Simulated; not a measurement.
# Single-point calculation of CH3Cl3SeZr (charge +1)

CH3Cl3SeZr, charge +1, multiplicity 2, computed with UKS r2SCAN50/cc-pVTZ-DK.

Some settings of this run were made unusual or wrong on purpose. The geometry comes from this level: PBE0-D4/def2-TZVP.

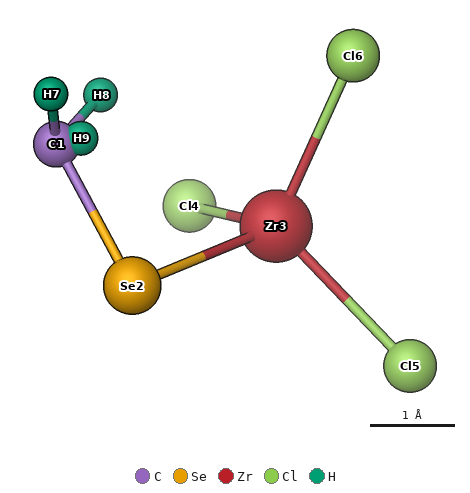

Fig. 1: The structure as given in the input (ball-and-stick view, seen at a tilt; atoms are numbered from 1 in the order of the input). Sticks mark near contacts.

What the run reported

```json
{"quantity": "outcome", "value": "converged"}
{"quantity": "total energy", "value": "−202708.7432 eV"}
{"quantity": "⟨S²⟩", "value": "0.758"}
{"quantity": "SCF solution under orbital rotations", "value": "stable"}
{"quantity": "hardware", "value": "4 threads of Arm Neoverse V2, 23 GiB of memory available, shared host"}
{"quantity": "wall time", "value": "52 s (CPU time 3.3 min)"}
{"quantity": "peak memory", "value": "2.4 GiB"}
```

A setting was made wrong on purpose: two atoms are placed far too close. The program still converged, but the numbers can't be taken as results for the intended system.

The input
```yaml
crystal:
  periodic: [false, false, false]
  atoms:
    - {symbol: C, position_ang: [-0.080197, -1.246887, 1.001873]}
    - {symbol: Se, position_ang: [1.570171, -0.775022, 0.029473]}
    - {symbol: Zr, position_ang: [0.208765, 1.104834, -0.938129]}
    - {symbol: Cl, position_ang: [-1.609750, 0.205420, -2.091550]}
    - {symbol: Cl, position_ang: [1.617470, 2.269304, -2.361501]}
    - {symbol: Cl, position_ang: [-0.551952, 2.463920, 0.799976]}
    - {symbol: H, position_ang: [0.133169, -1.191905, 2.066470]}
    - {symbol: H, position_ang: [-0.921106, -0.577211, 0.789330]}
    - {symbol: H, position_ang: [-0.030197, -0.946887, 1.051873]}
basis:
  gaussian: {orbitals: cc-pVTZ-DK}
total_charge: 1
magnetization: {spin_polarized: true, initial_magnetization: 1}
hamiltonian: {xc: {name: r2SCAN50}}
```

Run as:
```bash
dft run in.yaml --threads 4 --pin off --events-out ev --progress --plain --max-ram 11315MiB
```

What the program printed
```
Functional definition: r2SCAN50
  name "r2SCAN50"
  cite "Bursch, Neugebauer, Ehlert & Grimme, J. Chem. Phys. 156, 134105 (2022) doi:10.1063/5.0086040"
  cite "Furness, Kaplan, Ning, Perdew & Sun, J. Phys. Chem. Lett. 11, 8208 (2020) doi:10.1021/acs.jpclett.0c02405"
  cite "Furness, Kaplan, Ning, Perdew & Sun, J. Phys. Chem. Lett. 11, 9248 (2020) doi:10.1021/acs.jpclett.0c03077"
  parent r2scan
  parameter a = 0.5
  parameter k0 = 0.174
  parameter k1 = 0.065
  parameter a1 = 4.9479
  exchange = (1 - a)*r2scan_x(k0 = k0, k1 = k1, a1 = a1) + a*exact_x
  correlation = r2scan_c
2628 factors; their error is unknown
mean field evaluation 1: about -202685.0039 eV, gradient 7.5e1 eV
mean field evaluation 2: about -202621.1346 eV, gradient 1.1e2 eV
mean field evaluation 4: about -202706.1558 eV, gradient 1.3e1 eV
mean field evaluation 8: about -202707.0879 eV, gradient 1.6e-1 eV
mean field evaluation 16: about -202708.7432 eV, gradient 1.0e-2 eV
mean field -202708.74317558 eV, -7449.4089107814 hartree, gradient 4.6e-5 eV, S^2 0.757514; 2 other end points of the search recorded, 0 dependent functions left out
reference -202708.74318647 eV, -7449.4089111818 hartree; 67, 66 occupied and 227, 228 virtual orbitals, 2628 factors
Total energy: -202708.74318647 eV, -7449.4089111818 hartree
Relativity: scalar
```
